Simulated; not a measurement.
# The false plateau in GW convergence: SrHfO3 (Pm-3m), part 2 of 2

Aim: vary empty bands and screening cutoff apart and together in G0W0 on SrHfO3 (Pm-3m).

G0W0 on LDA, plane waves, PAW; PAW set soft_1. Known limits of the many-body steps: not at the basis limit; no spin-orbit coupling; coarse k mesh.

So far. Step 8 (515 empty bands, screening to 220 eV): The G0W0 gap on the mesh is 5.510 eV.

### 9. 158 empty bands, screening to 300 eV

Input file input.yaml:

```yaml
crystal:
  lattice:
    - [4.1138, 0.0, 0.0]
    - [0.0, 4.1138, 0.0]
    - [0.0, 0.0, 4.1138]
  atoms:
    - { symbol: Sr, position: [0.5, 0.5, 0.5] }
    - { symbol: Hf, position: [0.0, 0.0, 0.0] }
    - { symbol: O, position: [0.5, 0.0, 0.0] }
    - { symbol: O, position: [0.0, 0.5, 0.0] }
    - { symbol: O, position: [0.0, 0.0, 0.5] }
kpoints:
  mp_grid: { grid: [4, 4, 4] }
hamiltonian:
  xc: lda
  pseudopotentials: { kind: paw, paw: { folder: soft_1 }, xc_functional: pbe }
scf:
  occupations: { method: fixed }
gw:
  n_empty_bands: 158
  ecut_chi: 300
  qp_bands: [v2, c2]
  qp_kpoints: band_edges
  screening: { model: contour_deformation }
```

Command:

```bash
$ dft run input.yaml --threads 4 --pin off --max-ram 138240MiB --backend cuda --events-out ev --progress --plain --runs-dir out --devices 1 --max-vram 26GiB
```

Numbers of over 12 decimals in the logs are rounded to 6 here.

Output:

```text
GPUs: using 1 of 1 available (devices: 1).
[...]
GPU FFT provider: cuFFT
GPU libraries: cuBLAS 13.8.2, cuFFT 12.4.0, cuSOLVER 12.3.4
Crystal: 5 atoms, lattice volume = 69.619 Å³
Basis set: ecut = 420 eV, 1357 PW (Γ)
Bands: 33, of which v1, the nominal top of the filled ones, is band 27 counted from 1 (26 counted from 0)
Symmetry: 48 space group operations
[...]
k-points: 10 of 64
[...]
1    29     14.9759   -11.3810    -4.3889   -17.2559  0.8082    16.4860    16.4619  root
[...]
9    26     10.0249   -25.6385     4.4767   -20.7402  0.7486     9.6010     9.6032  root
     9    27     10.0249   -25.6385     4.4767   -20.7402  0.7486     9.6010     9.6032  root
     9    28     16.1883    -7.6165    -4.5154   -13.5270  0.8289    17.6035    17.5833  root
     9    29     16.1883    -7.6165    -4.5154   -13.5270  0.8289    17.6035    17.5833  root
[key lines of the parts left out:]
SCF converged after 9 iterations
Free energy (F): -20597.121635 eV
Fermi energy:    10.024861 eV
```

Elapsed: 14 s, on 1 × NVIDIA H100 80GB HBM3 (shared by 3 runs) with 4 threads of AMD EPYC 7R13 (Zen 3), shared host; peak memory 1.9 GiB; 16 s of CPU time.

The G0W0 gap on the mesh is 5.462 eV.

### 10. 821 empty bands, screening to 300 eV

Changes to input.yaml since step 9:

```diff
@@ -19,3 +19,3 @@
 gw:
-  n_empty_bands: 158
+  n_empty_bands: 821
   ecut_chi: 300
```

Output:

```text
GPUs: using 1 of 1 available (devices: 1).
[...]
GPU FFT provider: cuFFT
GPU libraries: cuBLAS 13.8.2, cuFFT 12.4.0, cuSOLVER 12.3.4
Crystal: 5 atoms, lattice volume = 69.619 Å³
Basis set: ecut = 420 eV, 1357 PW (Γ)
Bands: 33, of which v1, the nominal top of the filled ones, is band 27 counted from 1 (26 counted from 0)
Symmetry: 48 space group operations
[...]
k-points: 10 of 64
[...]
1    29     14.9759   -11.3810    -4.7625   -17.2559  0.8072    16.1012    16.0884  root
[...]
9    26     10.0249   -25.6385     4.0517   -20.7402  0.7482     9.1689     9.1782  root
     9    27     10.0249   -25.6385     4.0517   -20.7402  0.7482     9.1689     9.1782  root
     9    28     16.1883    -7.6165    -4.7959   -13.5270  0.8280    17.3153    17.3029  root
     9    29     16.1883    -7.6165    -4.7959   -13.5270  0.8280    17.3153    17.3029  root
[key lines of the parts left out:]
SCF converged after 9 iterations
Free energy (F): -20597.121635 eV
Fermi energy:    10.024861 eV
```

Elapsed: 20 s, on 1 × NVIDIA H100 80GB HBM3 (shared by 3 runs) with 4 threads; peak memory 2.3 GiB.

The G0W0 gap on the mesh is 5.554 eV.

### 11. The grid

Start LDA, 4×4×4 mesh. Times are wall times on 1 × NVIDIA H100 80GB HBM3 (shared by 3 runs) with 4 threads of AMD EPYC 7R13 (Zen 3), shared host, good to a factor of about two.

```
cutoff (eV)  plane waves at q = 0  bands summed  gap (eV)  Σc valence (eV)  Σc conduction (eV)   time
         50                    57            82     5.513             4.75               -4.05  5.6 s
         50                    57           317     5.281             4.51               -4.52  8.9 s
        100                   171           185     5.377             4.49               -4.44  6.7 s
        100                   171           848     5.334             4.33               -4.65   19 s
        150                   257            82     5.539             4.86               -3.91   12 s
        150                   257           317     5.436             4.30               -4.57  7.8 s
        220                   485           542     5.510             4.14               -4.66   13 s
        300                   799           185     5.462             4.48               -4.37   14 s
        300                   799           848     5.554             4.05               -4.70   20 s
```

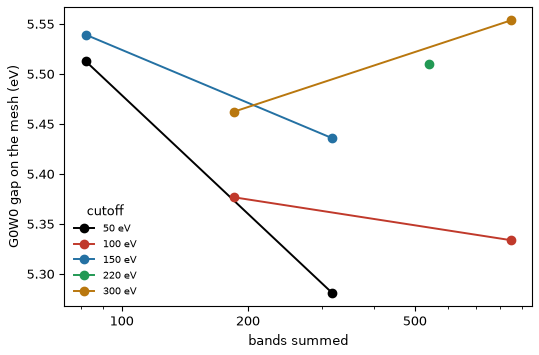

The gap against bands, one line for each screening cutoff.

### 12. Results

```
82 bands, 50 eV                    : 5.513 eV
317 bands, 50 eV                   : 5.281 eV
185 bands, 100 eV                  : 5.377 eV
848 bands, 100 eV                  : 5.334 eV
82 bands, 150 eV                   : 5.539 eV
317 bands, 150 eV                  : 5.436 eV
542 bands, 220 eV                  : 5.510 eV
185 bands, 300 eV                  : 5.462 eV
848 bands, 300 eV                  : 5.554 eV
estimated limit along the diagonal : 5.63 eV
mesh and start                     : 4×4×4, LDA
```

**Reading.** At 50 eV, going from 82 to 317 bands moves the gap by −0.23 eV. At 100 eV, going from 185 to 848 bands moves the gap by −0.04 eV. At 150 eV, going from 82 to 317 bands moves the gap by −0.10 eV. At 300 eV, going from 185 to 848 bands moves the gap by +0.09 eV. At 82 bands, raising the cutoff from 50 to 150 eV moves it by +0.03 eV. At 317 bands, raising the cutoff from 50 to 150 eV moves it by +0.15 eV. At 185 bands, raising the cutoff from 100 to 300 eV moves it by +0.09 eV. At 848 bands, raising the cutoff from 100 to 300 eV moves it by +0.22 eV. Along the diagonal, where both rise together, the two highest rungs point to 5.63 eV. Gaps are over the mesh's points; an edge off the mesh would be missed. A low cutoff hides what high bands add, so a band series at one cutoff can look settled before the gap is. The 4×4×4 mesh is coarse for this cell (its supercell is 16 Å along the shortest edge). The RPA ε∞ on it, from the LDA start, is 4.42; such meshes misread the long-range screening, most where the gap is narrow. This is the ideal cubic cell; many perovskites, halides above all, are cubic only on average, and local tilts or off-centring can widen the gap. The many-body steps are scalar-relativistic: spin-orbit coupling is not in them.

[Paths, hosts, dates, memory and timing lines, banners, echoed tables and standing remarks are left out of the program output.]

[Logs are printed without paths, hosts, clocks, repeated set-up lines and the standing remarks that a program may print on its own settings, such as how far it seeks lower states.]

[Runs of the session that timed out or met a known fault of the program may be left out.]

[Cells called generated may have been cut or substituted from an entry of the Crystallography Open Database or the Materials Project.]

[Hosts, paths, dates, database ids (printed as entryN), source tags and the programs' standing remarks are cut or masked in the printed files.]
